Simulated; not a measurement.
# Phonons of ScCu

ScCu (space group Pm3̄m, No. 221), with a = 3.209 Å. The phonons were computed with PBEsol from force constants that density-functional perturbation theory gave on 4 × 4 × 4 wavevectors, at the computed lattice constants. The density of states is smoothed a little.

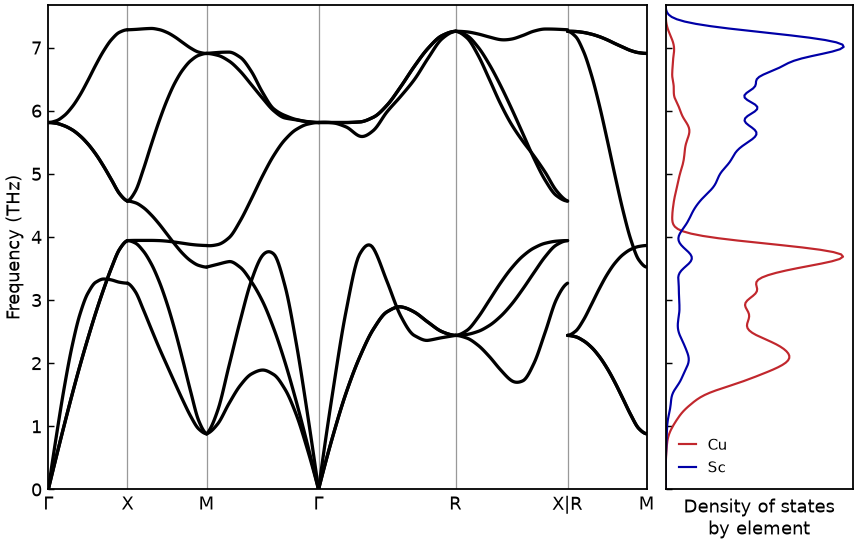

## Questions

1. What is the highest frequency on the path, in THz and in cm⁻¹?
2. What do the slopes of the acoustic branches at Γ tell?
3. How many atoms does the primitive cell hold, judging by the number of branches?

## Answers

1. 7.30 THz, which is 244 cm⁻¹.
2. The slopes of the acoustic branches next to Γ give speeds of sound towards X of 3.3 km/s for the two transverse waves and 5.3 km/s for the longitudinal one.
3. Two: there are 6 branches, three for each atom.

In the lowest 30 % of the frequency range Cu has 84 % of the density of states, in the highest quarter Sc has 90 %.

The run (DFPT phonons, PBEsol, ScCu, 2 atoms, k-mesh 16×16×16, cutoff 420 eV, q-mesh 4×4×4) took 14 min on 4 threads of Arm Neoverse V1, shared host.
